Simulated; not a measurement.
# How many bands does the GW gap of RbCl (Fm-3m) need?

Wanted: a G0W0 gap for RbCl (Fm-3m) that is converged in bands and cutoff, or an estimate of the limit.

Main program and level: unnamed code; G0W0 on PBE, plane waves, PAW; PAW set soft_1.

## (1) Set-up

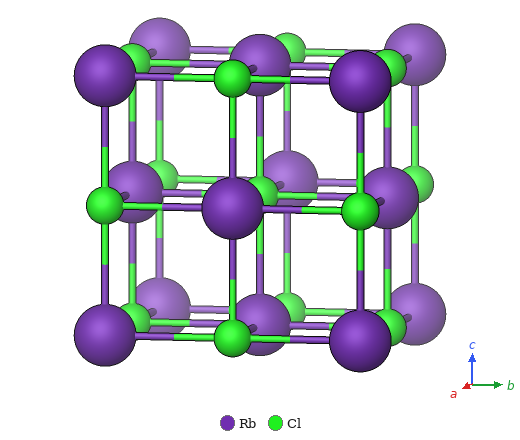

The cell as given, slightly off an axis (rubidium purple, chlorine green). This picture shows the conventional cell, with its axes. Some periodic images of atoms are drawn too.

The cell and positions come from the Crystallography Open Database and are kept as given unless a step says otherwise.

## (2) 75 empty bands, screening to 60 eV

G0W0 replaces the xc potential by the self-energy, built once from these orbitals. Only a window of levels is corrected, while the sums run over the empty bands that the input names. This step takes PAW set soft_1 files.

Contents of input.yaml:

```yaml
crystal:
  lattice:
    - [0.0, 3.2895, 3.2895]
    - [3.2895, 0.0, 3.2895]
    - [3.2895, 3.2895, 0.0]
  atoms:
    - { symbol: Rb, position: [0.0, 0.0, 0.0] }
    - { symbol: Cl, position: [0.5, 0.5, 0.5] }
kpoints:
  mp_grid: { grid: [4, 4, 4] }
hamiltonian:
  xc: pbe
  pseudopotentials: { kind: paw, paw: { folder: soft_1 } }
scf:
  occupations: { method: fixed }
gw:
  n_empty_bands: 75
  ecut_chi: 60
  qp_bands: [v2, c2]
  qp_kpoints: band_edges
  screening: { model: contour_deformation }
```

Started as:

```bash
$ dft run input.yaml --threads 24 --pin off --max-ram 82944MiB --backend cuda --events-out ev --progress --plain --runs-dir out --devices 1 --max-vram 78GiB
```

Numbers of over 12 decimals in the logs are rounded to 6 here.

What it wrote:

```text
GPUs: using 1 of 1 available (devices: 1).
Engine: dft, aarch64-unknown-linux-gnu
Pseudopotentials: kind: paw
Pseudopotential: Rb, paw, valence charge 9, recommended cutoff 420 eV (normal), soft_1/Rb.paw
Pseudopotential: Cl, paw, valence charge 7, recommended cutoff 420 eV (normal), soft_1/Cl.paw
Functional definition: PBE
  parameter kappa = 0.804
  parameter beta = 0.066725
  exchange = pbe_x(kappa = kappa, mu = beta*pi^2/3)
  correlation = pbe_c(beta = beta)
device memory: the entry about to start is reckoned to put 2.0 GiB on a device that reports 179.4 GiB free (of which the cap on the GPU budget leaves the run 78.0 GiB)
GPU FFT provider: cuFFT
GPU libraries: cuBLAS 13.8.1, cuFFT 12.4.0, cuSOLVER 12.3.2
GPU matrix products: emulated (plane waves: as basis.precision tells), large ones in fixed point in workspaces of 1.00 GiB
Crystal: 2 atoms, lattice volume = 71.190 Å³
Basis set: ecut = 420 eV, 1411 PW (Γ)
Bands: 12, of which v1, the nominal top of the filled ones, is band 8 counted from 1 (7 counted from 0)
Symmetry: 48 space group operations
Space group: Fm-3m (ITA 225), of the structure as read, at distance tolerance 4.1e-5 Å
k-points: 8 of 64
Non-local potential: Rb, projectors of the file, l = 0: 3, l = 1: 2, l = 2: 2
Non-local potential: Cl, projectors of the file, l = 0: 2, l = 1: 2, l = 2: 1
PAW form: soft (Blöchl's): semilocal exchange-correlation on the pseudo side does not see the compensation charge
PAW one-centre angular grid: Rb, 110 points (default); XC on 64 Gauss nodes
PAW one-centre angular grid: Cl, 110 points (default); XC on 64 Gauss nodes
Initial density: superposition of atomic densities (chi_scale 0.1, normalization cell, long waves kept (reshape's long-wave potential 0.00 eV rms))
Initial wavefunctions: pseudopotential atomic-orbital guess
GPU buffer pool allocated for 32768 grid points (all kernels)
GPU transforms: local potential and band sums: pruned to the plane-wave sphere, on 30×32×32
Functional: x = pbe(κ = 0.804, μ = 0.219515), c = pbe(β = 0.066725)
SCF iter   1: F=—  HF=-4351.441130 eV  |F-HF|=—  |Δ(HF+E_count)|=         —  Δρ=3.73e-2  dr2=1.78e0  ethr=3.10e-3  ⟨swp⟩=5.9  Hψ=553  notcnv=0  defer=12
preconditioner: auto → none  [insulator: Δε(μ)=3.662 eV  Ē_g=13.585 eV  n_scr=14 (ndim 8)  ℏωp=16.5 eV  f_vac=0.000  ε∞_Penn≈2.5]
SCF iter   2: F=—  HF=-4350.784747 eV  |F-HF|=—  |Δ(HF+E_count)|=   6.56e-1  Δρ=1.07e-2  dr2=1.35e-1  ethr=3.10e-3  ⟨swp⟩=3.0  Hψ=281  notcnv=0  defer=10
SCF iter   3: F=—  HF=-4350.763053 eV  |F-HF|=—  |Δ(HF+E_count)|=   2.17e-2  Δρ=3.97e-3  dr2=1.40e-2  ethr=8.46e-4  ⟨swp⟩=2.0  Hψ=142  notcnv=0  defer=14
SCF iter   4: F=—  HF=-4350.771565 eV  |F-HF|=—  |Δ(HF+E_count)|=   8.51e-3  Δρ=1.23e-3  dr2=1.09e-3  ethr=8.77e-5  ⟨swp⟩=3.5  Hψ=202  notcnv=0  defer=14
SCF iter   5: F=—  HF=-4350.772863 eV  |F-HF|=—  |Δ(HF+E_count)|=   1.30e-3  Δρ=1.01e-4  dr2=8.47e-6  ethr=6.79e-6  ⟨swp⟩=3.6  Hψ=224  notcnv=0  defer=14
SCF iter   6: F=—  HF=-4350.772881 eV  |F-HF|=—  |Δ(HF+E_count)|=   1.80e-5  Δρ=2.63e-5  dr2=6.01e-7  ethr=5.29e-8  ⟨swp⟩=2.1  Hψ=180  notcnv=0  defer=13
SCF iter   7: F=-4350.772880 eV  HF=-4350.772880 eV  |F-HF|=7.57e-9  |Δ(HF+E_count)|=   1.98e-7  Δρ=4.88e-6  dr2=1.38e-8  ethr=6.25e-10  ⟨swp⟩=7.1  Hψ=547  notcnv=0
SCF 1 converged in 7 iterations: F = -4350.772880 eV  dr2 = 1.38e-8
  greatest PAW one-centre occupation: 0.973 electrons in one spin orbital (limit 2), on the Rb atom at site 0 (counted from 0), in its partial waves of l = 0
device memory: the entry about to start is reckoned to put 3.1 GiB on a device that reports 182.5 GiB free (of which the cap on the GPU budget leaves the run 78.0 GiB)
NSCF: frozen V_eff on 8 k-points
the band table was solved once the SCF had ended and its energy, with any forces and stress, was formed, with the checks that follow a solve (667 applications of the Hamiltonian). They found nothing against the state; the energy, forces and stress were not computed again (output.eigenvalues in the input reference)
device memory: the entry about to start is reckoned to put 5.5 GiB on a device that reports 182.4 GiB free (of which the cap on the GPU budget leaves the run 78.0 GiB)
NSCF: frozen V_eff on 8 k-points
G₀W₀ screening: q 1/8
[... further progress lines ...]
device memory: the entry about to start is reckoned to put 0.3 GiB on a device that reports 182.3 GiB free (of which the cap on the GPU budget leaves the run 78.0 GiB)
NSCF: frozen V_eff on 1 k-points
SCF converged after 7 iterations
Free energy (F): -4350.772880 eV
Harris-Foulkes:  -4350.772880 eV  (|F-HF|=7.57e-9)
Internal energy: -4350.772880 eV  (E = F + TS)
E sigma→0 (E₀):  -4350.772880 eV
Fermi energy:    1.023641 eV
--- Per-component energies (eV) ---
  E_band       = -105.563463
  E_kinetic    = 335.052711
  E_local      = -806.526608  (includes V_loc(G=0)·N_el)
  E_nonlocal   = 218.772920
  E_hartree    = 218.914541
  E_xc         = -232.887325
  E_vxc        = -247.434751  (∫ρ·V_xc dr)
  E_paw        = -3281.559831  (= ΣΔE_a)
  E_vpaw       = -43.259186  (= ΣTr[D̂ρ^β])
  E_aug_tail   = 0.000092  (compensation charges beyond the density's cutoff)
  E_ewald      = -802.539380
  E_smearing   = -0.000000  (= −TS)
  E_closure    = 0.000000  (closes the sum)
  Σ components = -4350.772880   (vs F -4350.772880, Δ=0.00e0)
--- Band table (eV; the first three rows and the last of 8) ---
  k-point 0: bands = [... 4 lower, -6.9427, 1.0236, 1.0236, 1.0236, 6.0280, 9.0091, 9.0091, 9.0091]
  k-point 1: bands = [... 4 lower, -6.9292, 0.5451, 0.8488, 0.8488, 7.2911, 8.7873, 9.7651, 9.7651]
  k-point 2: bands = [... 4 lower, -6.9163, 0.1630, 0.6863, 0.6863, 8.7706, 9.0057, 11.1820, 11.1820]
  k-point 7: bands = [... 4 lower, -6.9307, 0.5831, 0.7869, 0.7869, 8.6919, 8.6919, 10.3594, 10.3913]
--- G₀W₀: contour deformation, 5 samples at zero and on the imaginary axis and 2 off it, 64 q-points, 75 empty bands' worth ---
  eigenvalues of the whole cell's RPA ε∞ on this k-mesh (on a slab, of 1 + 4πα/V) = 2.1909, 2.1909, 2.1909; static W/v taken at q = 0 is 0.456433
  bands read: the sum over 83 bands ends inside a degenerate multiplet in 3 slots, whose members it reads at an even weight; the widest, k=1: bands 83 to 84 (counted from 1) at 1/2 each
  gw.qp_kpoints: band_edges: 8 of 8 stored k-points solved, in 1 pass; an edge of the gap read off the rows below is read off those points alone
    ik  band        ε_KS         Σx   Σc(E_QP)       V_xc       Z   E_QP_lin       E_QP  E_QP is
     0     7      1.0236   -20.6775     2.7771   -16.2253  0.8051    -0.6863    -0.6515  root
     0     8      1.0236   -20.6775     2.7771   -16.2253  0.8051    -0.6863    -0.6515  root
     0     9      6.0280    -4.1043    -2.8916    -7.7048  0.8720     6.7404     6.7369  root
     0    10      9.0091    -3.9073    -3.0244    -8.2405  0.8657    10.3325    10.3179  root
     1     7      0.8488   -20.3350     2.7865   -15.8380  0.8042    -0.8993    -0.8617  root
     1     8      0.8488   -20.3350     2.7865   -15.8380  0.8042    -0.8993    -0.8617  root
     1     9      7.2911    -4.9352    -2.9099    -8.6880  0.8644     8.1396     8.1340  root
     1    10      8.7873    -3.8298    -2.9667    -7.9049  0.8637     9.9066     9.8958  root
     2     7      0.6863   -20.0541     2.8037   -15.5066  0.8031    -1.0980    -1.0576  root
     2     8      0.6863   -20.0541     2.8037   -15.5066  0.8031    -1.0980    -1.0576  root
     2     9      8.7706    -3.8272    -2.9122    -7.5472  0.8642     9.5841     9.5784  root
     2    10      9.0057    -5.4126    -3.0329    -9.6039  0.8516    10.1776    10.1642  root
     3     7      0.9556   -20.5878     2.7763   -16.1179  0.8054    -0.7739    -0.7380  root
     3     8      0.9556   -20.5878     2.7763   -16.1179  0.8054    -0.7739    -0.7380  root
     3     9      7.3903    -4.6532    -2.9665    -8.5028  0.8653     8.2794     8.2733  root
     3    10      7.9072    -3.3044    -2.8799    -7.2121  0.8697     8.9433     8.9350  root
     4     7      0.7393   -20.2256     2.7872   -15.6974  0.8048    -1.0413    -1.0017  root
     4     8      0.8042   -20.3317     2.7914   -15.8162  0.8044    -0.9583    -0.9198  root
     4     9      8.1111    -3.6278    -2.8803    -7.5088  0.8668     9.1201     9.1119  root
     4    10      8.9719    -4.8593    -3.0573    -8.9434  0.8569    10.0087     9.9988  root
     5     7      0.7033   -20.1101     2.8055   -15.5642  0.8032    -1.0773    -1.0371  root
     5     8      0.8488   -20.3947     2.7679   -15.9056  0.8061    -0.9099    -0.8723  root
     5     9      8.3976    -4.8732    -2.9892    -8.8354  0.8597     9.3789     9.3706  root
     5    10      8.7858    -3.9279    -2.9492    -7.9250  0.8621     9.8436     9.8337  root
     6     7      0.9230   -20.6153     2.7820   -16.1289  0.8057    -0.8180    -0.7814  root
     6     8      0.9230   -20.6153     2.7820   -16.1289  0.8057    -0.8180    -0.7814  root
     6     9      7.2287    -3.1586    -2.7986    -6.8875  0.8720     8.1655     8.1590  root
     6    10      9.0915    -4.5569    -3.1955    -8.9321  0.8636    10.2830    10.2712  root
     7     7      0.7869   -20.3676     2.7712   -15.8568  0.8065    -0.9914    -0.9527  root
     7     8      0.7869   -20.3676     2.7712   -15.8568  0.8065    -0.9914    -0.9527  root
     7     9      8.6919    -3.9392    -2.9419    -7.9284  0.8623     9.7491     9.7393  root
     7    10      8.6919    -3.9392    -2.9419    -7.9284  0.8623     9.7491     9.7393  root
```

Elapsed: 2.5 s, on 1 × NVIDIA GB200 (shared by 2 runs) with 24 threads of Arm Neoverse V2, shared host; peak memory 1.2 GiB; 3.8 s of CPU time.

In the SCF lines HF is the Harris–Foulkes energy and dr2 the Hartree energy of the density residual, in eV; the loop may stop once dr2 is under the threshold and the program's other checks hold. Hψ counts applications of the Hamiltonian.

This step gave:

* bands summed: 83
* RPA ε∞ on this mesh (eigenvalues): 2.191, 2.191, 2.191
* plane waves in the screening matrix: 65
* q-points in the mesh: 64
* G0W0 gap on the mesh: 7.388 eV
* k of the valence top: 0, 0, 0
* k of the conduction bottom: 0, 0, 0
* starting gap on the mesh: 5.004 eV
* Z at the valence top: 0.8051
* Z at the conduction bottom: 0.8720
* least direct G0W0 gap on the computed points: 7.388 eV

The gap on the mesh goes from 5.00 eV to 7.39 eV, a correction of +2.38 eV. Between the two edge states, bare exchange in place of the xc potential would open the gap by 8.05 eV, and correlation takes back 5.67 eV.

## (3) 212 empty bands, screening to 120 eV

Bands and screening cutoff are moved together, since each hides the error of the other.

input.yaml, as its differences from that of step 2:

```diff
@@ -16,4 +16,4 @@
 gw:
-  n_empty_bands: 75
-  ecut_chi: 60
+  n_empty_bands: 212
+  ecut_chi: 120
   qp_bands: [v2, c2]
```

What it wrote:

```text
GPUs: using 1 of 1 available (devices: 1).
[...]
GPU FFT provider: cuFFT
GPU libraries: cuBLAS 13.8.1, cuFFT 12.4.0, cuSOLVER 12.3.2
[...]
Crystal: 2 atoms, lattice volume = 71.190 Å³
Basis set: ecut = 420 eV, 1411 PW (Γ)
Bands: 12, of which v1, the nominal top of the filled ones, is band 8 counted from 1 (7 counted from 0)
Symmetry: 48 space group operations
[...]
k-points: 8 of 64
[...]
GPU buffer pool allocated for 32768 grid points (all kernels)
[...]
SCF iter   1: F=—  HF=-4351.441130 eV  |F-HF|=—  |Δ(HF+E_count)|=         —  Δρ=3.73e-2  dr2=1.78e0  ethr=3.10e-3  ⟨swp⟩=5.9  Hψ=553  notcnv=0  defer=12
[...]
SCF iter   7: F=-4350.772880 eV  HF=-4350.772880 eV  |F-HF|=7.57e-9  |Δ(HF+E_count)|=   1.98e-7  Δρ=4.88e-6  dr2=1.38e-8  ethr=6.25e-10  ⟨swp⟩=7.1  Hψ=547  notcnv=0
SCF 1 converged in 7 iterations: F = -4350.772880 eV  dr2 = 1.38e-8
[...]
NSCF: frozen V_eff on 8 k-points
[...]
G₀W₀ screening: q 1/8
[... further progress lines ...]
[...]
SCF converged after 7 iterations
Free energy (F): -4350.772880 eV
[...]
Internal energy: -4350.772880 eV  (E = F + TS)
E sigma→0 (E₀):  -4350.772880 eV
Fermi energy:    1.023641 eV
[...]
--- Band table (eV; the first three rows and the last of 8) ---
  k-point 0: bands = [... 4 lower, -6.9427, 1.0236, 1.0236, 1.0236, 6.0280, 9.0091, 9.0091, 9.0091]
  k-point 1: bands = [... 4 lower, -6.9292, 0.5451, 0.8488, 0.8488, 7.2911, 8.7873, 9.7651, 9.7651]
  k-point 2: bands = [... 4 lower, -6.9163, 0.1630, 0.6863, 0.6863, 8.7706, 9.0057, 11.1820, 11.1820]
  k-point 7: bands = [... 4 lower, -6.9307, 0.5831, 0.7869, 0.7869, 8.6919, 8.6919, 10.3594, 10.3913]
[...]
0     7      1.0236   -20.6775     2.4815   -16.2253  0.7983    -0.9972    -0.9470  root
     0     8      1.0236   -20.6775     2.4815   -16.2253  0.7983    -0.9972    -0.9470  root
     0     9      6.0280    -4.1043    -2.9622    -7.7048  0.8706     6.6691     6.6663  root
     0    10      9.0091    -3.9073    -3.1713    -8.2405  0.8642    10.1823    10.1710  root
     1     7      0.8488   -20.3350     2.5032   -15.8380  0.7977    -1.1981    -1.1449  root
     1     8      0.8488   -20.3350     2.5032   -15.8380  0.7977    -1.1981    -1.1449  root
     1     9      7.2911    -4.9352    -3.0237    -8.6880  0.8624     8.0242     8.0202  root
     1    10      8.7873    -3.8298    -3.1041    -7.9049  0.8623     9.7665     9.7583  root
[...]
7     7      0.7869   -20.3676     2.4892   -15.8568  0.8000    -1.2891    -1.2347  root
     7     8      0.7869   -20.3676     2.4892   -15.8568  0.8000    -1.2891    -1.2347  root
     7     9      8.6919    -3.9392    -3.0803    -7.9284  0.8608     9.6081     9.6009  root
     7    10      8.6919    -3.9392    -3.0803    -7.9284  0.8608     9.6081     9.6009  root
```

The job ended after 2.8 s (1 × NVIDIA GB200 (shared by 2 runs) with 24 threads; peak memory 1.2 GiB; 6.2 s of CPU time).

Numbers from this step:

```
bands summed                                 : 220
RPA ε∞ on this mesh (eigenvalues)            : 2.187, 2.187, 2.187
plane waves in the screening matrix          : 181
q-points in the mesh                         : 64
G0W0 gap on the mesh                         : 7.613 eV
k of the valence top                         : 0, 0, 0
k of the conduction bottom                   : 0, 0, 0
starting gap on the mesh                     : 5.004 eV
Z at the valence top                         : 0.7983
Z at the conduction bottom                   : 0.8706
least direct G0W0 gap on the computed points : 7.613 eV
```

Against the run with 4×4×4 mesh, 75 empty bands, screening to 60 eV, PAW set soft_1 files, the gap moves by +0.22 eV.

## (4) 457 empty bands, screening to 200 eV

input.yaml, as its differences from that of step 3:

```diff
@@ -16,4 +16,4 @@
 gw:
-  n_empty_bands: 212
-  ecut_chi: 120
+  n_empty_bands: 457
+  ecut_chi: 200.0
   qp_bands: [v2, c2]
```

What it wrote:

```text
GPUs: using 1 of 1 available (devices: 1).
[...]
GPU FFT provider: cuFFT
GPU libraries: cuBLAS 13.8.1, cuFFT 12.4.0, cuSOLVER 12.3.2
[...]
Crystal: 2 atoms, lattice volume = 71.190 Å³
Basis set: ecut = 420 eV, 1411 PW (Γ)
Bands: 12, of which v1, the nominal top of the filled ones, is band 8 counted from 1 (7 counted from 0)
Symmetry: 48 space group operations
[...]
k-points: 8 of 64
[...]
1    10      8.7873    -3.8298    -3.1649    -7.9049  0.8619     9.7046     9.6975  root
[...]
7     7      0.7869   -20.3676     2.3045   -15.8568  0.7983    -1.4862    -1.4194  root
     7     8      0.7869   -20.3676     2.3045   -15.8568  0.7983    -1.4862    -1.4194  root
     7     9      8.6919    -3.9392    -3.1454    -7.9284  0.8604     9.5420     9.5358  root
     7    10      8.6919    -3.9392    -3.1454    -7.9284  0.8604     9.5420     9.5358  root
[key lines of the parts left out:]
SCF converged after 7 iterations
Free energy (F): -4350.772880 eV
Fermi energy:    1.023641 eV
```

Wall time 4.7 s (1 × NVIDIA GB200 (shared by 2 runs) with 24 threads); peak memory 1.5 GiB.

This step gave:

```
bands summed                                 : 465
RPA ε∞ on this mesh (eigenvalues)            : 2.186, 2.186, 2.186
plane waves in the screening matrix          : 459
G0W0 gap on the mesh                         : 7.738 eV
k of the valence top                         : 0, 0, 0
k of the conduction bottom                   : 0, 0, 0
starting gap on the mesh                     : 5.004 eV
least direct G0W0 gap on the computed points : 7.738 eV
```

Against the run with 4×4×4 mesh, 212 empty bands, screening to 120 eV, PAW set soft_1 files, the gap moves by +0.12 eV.

(Part 1 of 2 ends here.)

[Paths, hosts, dates, memory and timing lines, banners, echoed tables and standing remarks are left out of the program output.]

[Logs are printed without paths, hosts, clocks, repeated set-up lines and the standing remarks that a program may print on its own settings, such as how far it seeks lower states.]

[Runs of the session that timed out or met a known fault of the program may be left out.]

[Cells called generated may have been cut or substituted from an entry of the Crystallography Open Database or the Materials Project.]

[Hosts, paths, dates, database ids (printed as entryN), source tags and the programs' standing remarks are cut or masked in the printed files.]
